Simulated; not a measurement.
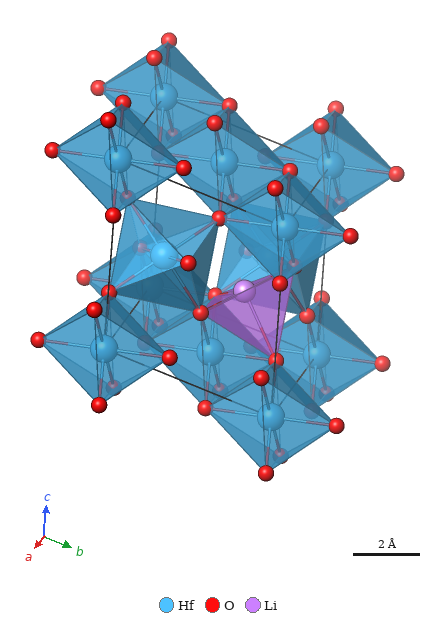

*The starting structure (polyhedral view of the cell of the calculation, seen slightly off an axis; polyhedra are completed across the faces of the cell).*

# Geometry relaxation of LiHf4O8 (charge +1) (part 1 of 3)

- system: LiHf4O8 (defect cell, 13 atoms in the cell, total charge +1)
- method: DFT PBE, scalar-relativistic, plane waves, PAW, PAW set soft_1, no spin polarisation

The structure derives from a Materials Project entry.

**Input file**
```yaml
crystal:
  lattice:
    - [0.0, 4.881294654, 3.2380276089]
    - [0.0, -4.881294654, 3.2380276089]
    - [4.881294654, 0.0, -3.2380276089]
  atoms:
    - { symbol: Hf, position: [0.5, 0.5, 0.0] }
    - { symbol: Hf, position: [0.0, 0.0, 0.0] }
    - { symbol: Hf, position: [0.75, 0.25, 0.5] }
    - { symbol: Hf, position: [0.25, 0.75, 0.5] }
    - { symbol: O, position: [0.75, 0.9448368016, 0.1948368016] }
    - { symbol: O, position: [0.25, 0.4448368016, 0.1948368016] }
    - { symbol: O, position: [0.3051631984, 0.0, 0.3051631984] }
    - { symbol: O, position: [0.8051631984, 0.5, 0.3051631984] }
    - { symbol: O, position: [0.6948368016, 0.0, 0.6948368016] }
    - { symbol: O, position: [0.1948368016, 0.5, 0.6948368016] }
    - { symbol: O, position: [0.75, 0.5551631984, 0.8051631984] }
    - { symbol: O, position: [0.25, 0.0551631984, 0.8051631984] }
    - { symbol: Li, position: [0.6531701349, -0.2916666667, 0.4448368016] }
total_charge: 1
basis:
  ecutwfc: 420
kpoints:
  mp_grid: { grid: [4, 4, 4] }
hamiltonian:
  xc: pbe
  pseudopotentials: { kind: paw, paw: { folder: soft_1 } }
scf:
  occupations: { method: gaussian, width: 0.05 }
output:
  forces: true
  stress: true
  eigenvalues: true
  write_density: true
  write_potential: true
  elf: true
  volumetric_format: npy
relax:
  adjacent_minimum: "off"
  f_tol: 0.03
  max_steps: 40
```

Machine: 4 threads of Arm Neoverse N1, 98 GiB of memory available, shared host.

Run as:
```bash
dft run input.yaml --threads 4 --pin off --max-ram 8192MiB --backend cpu --events-out ev --progress --plain --runs-dir out
```

**The program's output**
```
Warning: output.stress: scf.convergence.dr2_threshold = 1e-7 eV (the SCF's general default) is looser than the 1.3e-9 eV advised for a printed stress (1e-10 eV for each atom of the cell: 13). What an SCF threshold leaves in a stress goes as its square root, and in the free energy as the threshold itself, and one threshold admits the most on a small cell: of the crystals measured, under no hybrid functional and no lock of the moments, on runs that ended without the residual-converged pass, on stresses that held no estimate of that error, the worst erred by over 100 MPa in a component at 1e-7 eV an atom and by under 5 at 1e-10. Every solve of this run answers to scf.convergence.dr2_threshold, and the tensor of one is reported: a single SCF on the reported geometry and on this run's grids (its basis.xc_grid and basis.ecutrho_ratio typed), with scf.convergence.dr2_threshold at 1.3e-9 eV or tighter, prints it and tightens no other solve. Else set scf.convergence.dr2_threshold to 1.3e-9 eV or tighter. The threshold is an SCF's pass mark: one that does not reach it within its budget of iterations ends unconverged, or closes short of it on a stop that the run arms, and scf.convergence.dr2_threshold's page says what that costs each kind of run
Engine: dft, aarch64-unknown-linux-gnu
Pseudopotentials: kind: paw
Pseudopotential: Hf, paw, valence charge 26, recommended cutoff 420 eV (normal), [file]
Pseudopotential: O, paw, valence charge 6, recommended cutoff 420 eV (normal), [file]
Pseudopotential: Li, paw, valence charge 3, recommended cutoff 420 eV (normal), [file]
Functional definition: PBE
  parameter kappa = 0.804
  parameter beta = 0.06672455060314922
  exchange = pbe_x(kappa = kappa, mu = beta*pi^2/3)
  correlation = pbe_c(beta = beta)
Crystal: 13 atoms, lattice volume = 154.305 Å³
Basis set: ecut = 420 eV, 3007 PW (Γ), exchange–correlation on 80×80×80 points (8 copies of the dense FFT grid, shifted against one another)
Bands: 93, of which v1, the nominal top of the filled ones, is band 77 counted from 1 (76 counted from 0)
Symmetry: 1 space group operations
Space group: P1 (ITA 1), of the structure as read, at distance tolerance 5.4e-5 Å
k-points: 36 of 64 (time reversal used)
Non-local potential: Hf, projectors of the file, l = 0: 3, l = 1: 2, l = 2: 2, l = 3: 3
Non-local potential: O, projectors of the file, l = 0: 2, l = 1: 2, l = 2: 1
Non-local potential: Li, projectors of the file, l = 0: 3, l = 1: 2, l = 2: 1
PAW form: soft (Blöchl's): semilocal exchange-correlation on the pseudo side does not see the compensation charge
PAW one-centre angular grid: Hf, 590 points (default); XC on 64 Gauss nodes
PAW one-centre angular grid: O, 110 points (default); XC on 64 Gauss nodes
PAW one-centre angular grid: Li, 110 points (default); XC on 96 Gauss nodes
Initial density: superposition of atomic densities (chi_scale 0.1, normalization cell, long waves kept (reshape's long-wave potential 0.01 eV rms))
Initial wavefunctions: pseudopotential atomic-orbital guess
Functional: x = pbe(κ = 0.804, μ = 0.2195149727645171), c = pbe(β = 0.06672455060314922)
SCF iter   1: F=—  HF=-67676.823386 eV  |F-HF|=—  |Δ(HF+E_count)|=         —  Δρ=1.26e-1  dr2=2.34e1  ethr=3.10e-3  ⟨swp⟩=5.9  Hψ=10905  notcnv=0  defer=12
preconditioner: auto → Resta (q_TF=auto, 2.727 Å⁻¹)  ε∞=4.3  [insulator: Δε(μ)=2.043 eV  Ē_g=19.730 eV  σ=0.050 eV  W_gap=1.00  n_scr=54 (ndim 8)  ℏωp=35.9 eV  f_vac=0.005  D(μ)=0.00/eV (n_scr^D=0)  ε∞_Penn≈4.3]
SCF iter   2: F=—  HF=-67670.083882 eV  |F-HF|=—  |Δ(HF+E_count)|=    6.74e0  Δρ=5.31e-2  dr2=5.11e0  ethr=3.10e-3  ⟨swp⟩=3.0  Hψ=7040  notcnv=0  defer=368
SCF iter   3: F=—  HF=-67668.200466 eV  |F-HF|=—  |Δ(HF+E_count)|=    1.88e0  Δρ=1.91e-2  dr2=7.61e-1  ethr=3.10e-3  ⟨swp⟩=2.4  Hψ=5075  notcnv=0  defer=368
SCF iter   4: F=—  HF=-67667.873350 eV  |F-HF|=—  |Δ(HF+E_count)|=   3.27e-1  Δρ=1.06e-2  dr2=1.35e-1  ethr=4.94e-4  ⟨swp⟩=2.9  Hψ=6946  notcnv=0  defer=375
SCF iter   5: F=—  HF=-67667.954615 eV  |F-HF|=—  |Δ(HF+E_count)|=   8.13e-2  Δρ=4.45e-3  dr2=2.95e-2  ethr=8.76e-5  ⟨swp⟩=2.1  Hψ=5050  notcnv=0  defer=375
SCF iter   6: F=—  HF=-67667.947340 eV  |F-HF|=—  |Δ(HF+E_count)|=   7.27e-3  Δρ=1.32e-3  dr2=2.27e-3  ethr=1.92e-5  ⟨swp⟩=2.0  Hψ=5713  notcnv=0  defer=375
SCF iter   7: F=—  HF=-67667.949920 eV  |F-HF|=—  |Δ(HF+E_count)|=   2.58e-3  Δρ=5.93e-4  dr2=3.93e-4  ethr=1.47e-6  ⟨swp⟩=2.0  Hψ=6050  notcnv=0  defer=375
SCF iter   8: F=—  HF=-67667.950065 eV  |F-HF|=—  |Δ(HF+E_count)|=   1.45e-4  Δρ=2.97e-4  dr2=1.03e-4  ethr=2.55e-7  ⟨swp⟩=2.8  Hψ=5917  notcnv=0  defer=375
SCF iter   9: F=-67667.950023 eV  HF=-67667.950017 eV  |F-HF|=6.52e-6  |Δ(HF+E_count)|=   4.85e-5  Δρ=9.03e-5  dr2=1.25e-5  ethr=1.46e-8  ⟨swp⟩=20.3  Hψ=41052  notcnv=0
SCF 1 converged in 9 iterations: F = -67667.950023 eV  dr2 = 1.25e-5
  Residual-converged pass: ⟨swp⟩=1.1  Hψ=3494  notcnv=0  max |occ|·‖R‖ = 7.0e-9 eV (tolerance 1.0e-8 eV)  dr2=1.25e-5  dr2_onsite=2.37e-6  max |Δocc| = 0.0e0
  greatest PAW one-centre occupation: 1.000 electrons in one spin orbital (limit 2), on the Li atom at site 12 (counted from 0), in its partial waves of l = 0
relax step   1: F+E_penalty+E_count = -67667.95002303 eV  Δ(F+E_penalty+E_count) = +0.000e0 eV  max|allowed force component| = 4.643e0 eV/Å  Δτ_max = 0.0000 Å  (9 SCF iters, dr2 threshold 2.25e-5 eV, accepted)
Initial density: handed on by an earlier stage of this run
Initial wavefunctions: those handed on with the density
iter 1 solved again at ethr=1.16e-3 eV; its pass at ethr=3.10e-3 eV (dr2=1.79e0 eV) is discarded
SCF iter   1: F=—  HF=-67669.581327 eV  |F-HF|=—  |Δ(HF+E_count)|=         —  Δρ=4.20e-2  dr2=1.79e0  ethr=1.16e-3  ⟨swp⟩=1.0  Hψ=12340  notcnv=0  defer=334
preconditioner: auto → Resta (q_TF=auto, 2.727 Å⁻¹)  ε∞=5.0  [insulator: Δε(μ)=3.952 eV  Ē_g=17.891 eV  σ=0.050 eV  W_gap=1.00  n_scr=54 (ndim 8)  ℏωp=35.9 eV  f_vac=0.084  D(μ)=0.00/eV (n_scr^D=0)  ε∞_Penn≈5.0]
SCF iter   2: F=—  HF=-67669.057124 eV  |F-HF|=—  |Δ(HF+E_count)|=   5.24e-1  Δρ=1.63e-2  dr2=2.45e-1  ethr=1.16e-3  ⟨swp⟩=3.0  Hψ=5920  notcnv=0  defer=334
SCF iter   3: F=—  HF=-67669.003531 eV  |F-HF|=—  |Δ(HF+E_count)|=   5.36e-2  Δρ=5.68e-3  dr2=1.79e-2  ethr=1.59e-4  ⟨swp⟩=3.1  Hψ=6116  notcnv=0  defer=385
SCF iter   4: F=—  HF=-67669.015235 eV  |F-HF|=—  |Δ(HF+E_count)|=   1.17e-2  Δρ=3.44e-3  dr2=1.28e-2  ethr=1.16e-5  ⟨swp⟩=2.4  Hψ=6300  notcnv=0  defer=386
SCF iter   5: F=—  HF=-67669.013451 eV  |F-HF|=—  |Δ(HF+E_count)|=   1.78e-3  Δρ=4.95e-4  dr2=4.37e-4  ethr=8.31e-6  ⟨swp⟩=2.0  Hψ=5213  notcnv=0  defer=386
SCF iter   6: F=—  HF=-67669.013623 eV  |F-HF|=—  |Δ(HF+E_count)|=   1.72e-4  Δρ=3.83e-4  dr2=1.89e-4  ethr=2.84e-7  ⟨swp⟩=2.0  Hψ=5760  notcnv=0  defer=386
SCF iter   7: F=—  HF=-67669.013494 eV  |F-HF|=—  |Δ(HF+E_count)|=   1.28e-4  Δρ=9.73e-5  dr2=2.32e-5  ethr=1.23e-7  ⟨swp⟩=2.0  Hψ=5734  notcnv=0  defer=386
SCF iter   8: F=-67669.013499 eV  HF=-67669.013500 eV  |F-HF|=1.04e-6  |Δ(HF+E_count)|=   5.82e-6  Δρ=4.74e-5  dr2=3.46e-6  ethr=1.50e-8  ⟨swp⟩=19.9  Hψ=39420  notcnv=0
SCF 2 converged in 8 iterations: F = -67669.013499 eV  dr2 = 3.46e-6
relax step   2: F+E_penalty+E_count = -67669.01349888 eV  Δ(F+E_penalty+E_count) = -1.063e0 eV  max|allowed force component| = 1.167e0 eV/Å  Δτ_max = 0.1838 Å  (8 SCF iters, dr2 threshold 1.00e-4 eV, accepted)
iter 1 solved again at ethr=3.65e-4 eV; its pass at ethr=3.10e-3 eV (dr2=5.63e-1 eV) is discarded
SCF iter   1: F=—  HF=-67669.383631 eV  |F-HF|=—  |Δ(HF+E_count)|=         —  Δρ=2.28e-2  dr2=5.55e-1  ethr=3.65e-4  ⟨swp⟩=1.0  Hψ=11287  notcnv=0  defer=363
preconditioner: auto → Resta (q_TF=auto, 2.727 Å⁻¹)  ε∞=5.1  [insulator: Δε(μ)=3.787 eV  Ē_g=17.806 eV  σ=0.050 eV  W_gap=1.00  n_scr=54 (ndim 8)  ℏωp=35.9 eV  f_vac=0.081  D(μ)=0.00/eV (n_scr^D=0)  ε∞_Penn≈5.1]
SCF iter   2: F=—  HF=-67669.225290 eV  |F-HF|=—  |Δ(HF+E_count)|=   1.58e-1  Δρ=8.89e-3  dr2=7.75e-2  ethr=3.61e-4  ⟨swp⟩=3.0  Hψ=5946  notcnv=0  defer=363
SCF iter   3: F=—  HF=-67669.210300 eV  |F-HF|=—  |Δ(HF+E_count)|=   1.50e-2  Δρ=3.08e-3  dr2=4.78e-3  ethr=5.04e-5  ⟨swp⟩=3.0  Hψ=6203  notcnv=0  defer=363
SCF iter   4: F=—  HF=-67669.214522 eV  |F-HF|=—  |Δ(HF+E_count)|=   4.22e-3  Δρ=2.14e-3  dr2=4.93e-3  ethr=3.11e-6  ⟨swp⟩=2.0  Hψ=5482  notcnv=0  defer=363
SCF iter   5: F=—  HF=-67669.213449 eV  |F-HF|=—  |Δ(HF+E_count)|=   1.07e-3  Δρ=2.50e-4  dr2=8.82e-5  ethr=3.11e-6  ⟨swp⟩=2.0  Hψ=5148  notcnv=0  defer=368
SCF iter   6: F=—  HF=-67669.213484 eV  |F-HF|=—  |Δ(HF+E_count)|=   3.52e-5  Δρ=1.35e-4  dr2=2.31e-5  ethr=5.52e-8  ⟨swp⟩=22.9  Hψ=47131  notcnv=0
SCF iter   7: F=-67669.213474 eV  HF=-67669.213474 eV  |F-HF|=2.12e-7  |Δ(HF+E_count)|=   9.98e-6  Δρ=4.66e-5  dr2=3.42e-6  ethr=1.50e-8  ⟨swp⟩=15.5  Hψ=40364  notcnv=0
SCF 3 converged in 7 iterations: F = -67669.213474 eV  dr2 = 3.42e-6
relax step   3: F+E_penalty+E_count = -67669.21347405 eV  Δ(F+E_penalty+E_count) = -2.000e-1 eV  max|allowed force component| = 5.788e-1 eV/Å  Δτ_max = 0.1029 Å  (7 SCF iters, dr2 threshold 8.51e-5 eV, accepted)
iter 1 solved again at ethr=2.24e-4 eV; its pass at ethr=3.10e-3 eV (dr2=3.44e-1 eV) is discarded
SCF iter   1: F=—  HF=-67669.411960 eV  |F-HF|=—  |Δ(HF+E_count)|=         —  Δρ=1.83e-2  dr2=3.41e-1  ethr=2.24e-4  ⟨swp⟩=1.0  Hψ=11302  notcnv=0  defer=372
preconditioner: auto → Resta (q_TF=auto, 2.727 Å⁻¹)  ε∞=5.1  [insulator: Δε(μ)=3.901 eV  Ē_g=17.808 eV  σ=0.050 eV  W_gap=1.00  n_scr=54 (ndim 8)  ℏωp=35.9 eV  f_vac=0.077  D(μ)=0.00/eV (n_scr^D=0)  ε∞_Penn≈5.1]
SCF iter   2: F=—  HF=-67669.332645 eV  |F-HF|=—  |Δ(HF+E_count)|=   7.93e-2  Δρ=7.87e-3  dr2=6.38e-2  ethr=2.21e-4  ⟨swp⟩=3.0  Hψ=5972  notcnv=0  defer=372
SCF iter   3: F=—  HF=-67669.326272 eV  |F-HF|=—  |Δ(HF+E_count)|=   6.37e-3  Δρ=2.81e-3  dr2=9.00e-3  ethr=4.14e-5  ⟨swp⟩=3.0  Hψ=5999  notcnv=0  defer=372
SCF iter   4: F=—  HF=-67669.327549 eV  |F-HF|=—  |Δ(HF+E_count)|=   1.28e-3  Δρ=1.70e-3  dr2=3.49e-3  ethr=5.84e-6  ⟨swp⟩=2.0  Hψ=6000  notcnv=0  defer=373
SCF iter   5: F=—  HF=-67669.326984 eV  |F-HF|=—  |Δ(HF+E_count)|=   5.66e-4  Δρ=3.95e-4  dr2=1.66e-4  ethr=2.27e-6  ⟨swp⟩=2.0  Hψ=5273  notcnv=0  defer=373
SCF iter   6: F=—  HF=-67669.327061 eV  |F-HF|=—  |Δ(HF+E_count)|=   7.71e-5  Δρ=2.08e-4  dr2=5.02e-5  ethr=1.08e-7  ⟨swp⟩=2.2  Hψ=5746  notcnv=0  defer=373
SCF iter   7: F=-67669.327002 eV  HF=-67669.327001 eV  |F-HF|=1.43e-6  |Δ(HF+E_count)|=   6.01e-5  Δρ=5.46e-5  dr2=4.13e-6  ethr=1.37e-8  ⟨swp⟩=22.5  Hψ=48130  notcnv=0
SCF 4 converged in 7 iterations: F = -67669.327002 eV  dr2 = 4.13e-6
relax step   4: F+E_penalty+E_count = -67669.32700204 eV  Δ(F+E_penalty+E_count) = -1.135e-1 eV  max|allowed force component| = 1.954e-1 eV/Å  Δτ_max = 0.2000 Å  (7 SCF iters, dr2 threshold 2.12e-5 eV, accepted)
SCF iter   1: F=—  HF=-67669.379031 eV  |F-HF|=—  |Δ(HF+E_count)|=         —  Δρ=1.60e-2  dr2=2.27e-1  ethr=2.18e-3  ⟨swp⟩=4.0  Hψ=7626  notcnv=0  defer=381
preconditioner: auto → Resta (q_TF=auto, 2.727 Å⁻¹)  ε∞=5.0  [insulator: Δε(μ)=4.050 eV  Ē_g=17.839 eV  σ=0.050 eV  W_gap=1.00  n_scr=54 (ndim 8)  ℏωp=35.9 eV  f_vac=0.079  D(μ)=0.00/eV (n_scr^D=0)  ε∞_Penn≈5.0]
SCF iter   2: F=—  HF=-67669.334173 eV  |F-HF|=—  |Δ(HF+E_count)|=   4.49e-2  Δρ=6.99e-3  dr2=4.11e-2  ethr=1.48e-4  ⟨swp⟩=3.0  Hψ=4444  notcnv=0  defer=382
SCF iter   3: F=—  HF=-67669.335457 eV  |F-HF|=—  |Δ(HF+E_count)|=   1.28e-3  Δρ=2.36e-3  dr2=5.42e-3  ethr=2.67e-5  ⟨swp⟩=3.0  Hψ=5926  notcnv=0  defer=382
SCF iter   4: F=—  HF=-67669.337519 eV  |F-HF|=—  |Δ(HF+E_count)|=   2.06e-3  Δρ=1.69e-3  dr2=3.27e-3  ethr=3.52e-6  ⟨swp⟩=2.0  Hψ=5788  notcnv=0  defer=382
SCF iter   5: F=—  HF=-67669.336836 eV  |F-HF|=—  |Δ(HF+E_count)|=   6.82e-4  Δρ=2.48e-4  dr2=1.03e-4  ethr=2.12e-6  ⟨swp⟩=2.0  Hψ=5122  notcnv=0  defer=382
SCF iter   6: F=—  HF=-67669.336909 eV  |F-HF|=—  |Δ(HF+E_count)|=   7.31e-5  Δρ=1.15e-4  dr2=1.87e-5  ethr=6.71e-8  ⟨swp⟩=2.0  Hψ=5635  notcnv=0  defer=382
SCF iter   7: F=-67669.336900 eV  HF=-67669.336903 eV  |F-HF|=2.37e-6  |Δ(HF+E_count)|=   6.55e-6  Δρ=5.11e-5  dr2=3.98e-6  ethr=2.83e-9  ⟨swp⟩=21.4  Hψ=42089  notcnv=0
SCF 5 converged in 7 iterations: F = -67669.336900 eV  dr2 = 3.98e-6
relax step   5: F+E_penalty+E_count = -67669.33690044 eV  Δ(F+E_penalty+E_count) = -9.898e-3 eV  max|allowed force component| = 1.815e-1 eV/Å  Δτ_max = 0.2000 Å  (7 SCF iters, dr2 threshold 4.36e-6 eV, accepted)
```

The PBE relaxation behind this (13 atoms in its input) took 5.5 min (wall time) on 4 threads of Arm Neoverse N1. The machine was shared, so the time is rough. The program was a development build.
